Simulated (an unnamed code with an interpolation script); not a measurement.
# What G₀W₀ does to the density of states of SnO₂

Cassiterite (SnO₂), tetragonal, space group P4₂/mnm (No. 136), with a = 4.738 Å and c = 3.187 Å. LDA levels and G₀W₀ quasiparticle levels, both computed with an electronic-structure code and interpolated to a dense mesh through Wannier functions; each level is drawn as a Gaussian (σ = 0.27 eV), and only the bands next to the gap are shown, the empty ones as far up as the interpolation can be trusted.

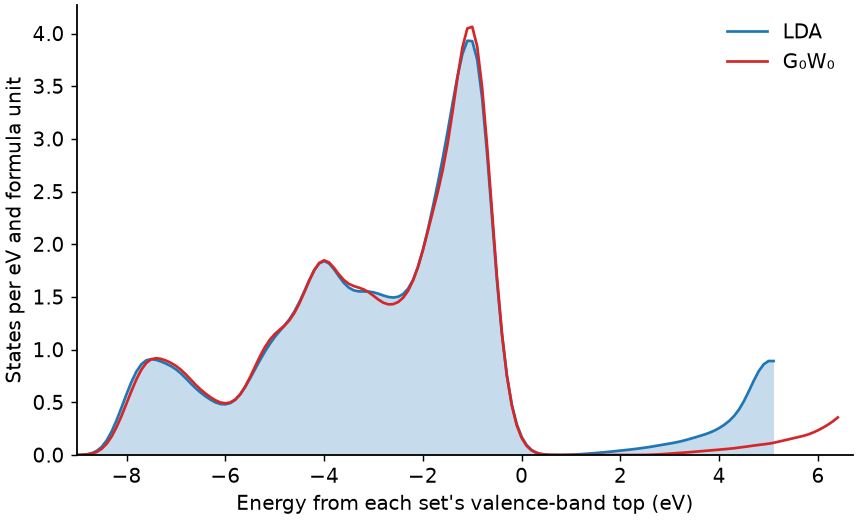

The quasiparticle correction widens the gap from 1.11 to 2.78 eV. The filled bands in the plot are 8.31 eV wide in LDA and 8.30 eV in G₀W₀. With larger bases and denser meshes the G₀W₀ gap would still shift a little. It also depends on the LDA levels that it starts from.

Wall times in the study that this comes from, which may hold more runs than are used here (LDA, SnO2, 6 atoms, k-mesh 4×4×6, cutoff 420 eV), all on 1 × NVIDIA GB200 (shared by up to 2 runs) with 16 threads of Arm Neoverse V2, shared host:

| run | empty bands | screening cutoff | frequencies | wall time |
| --- | --- | --- | --- | --- |
| SCF and Wannier overlaps | – | – | – | 7.6 s |
| G0W0 | 328 | 160 eV | contour deformation | 21 s |
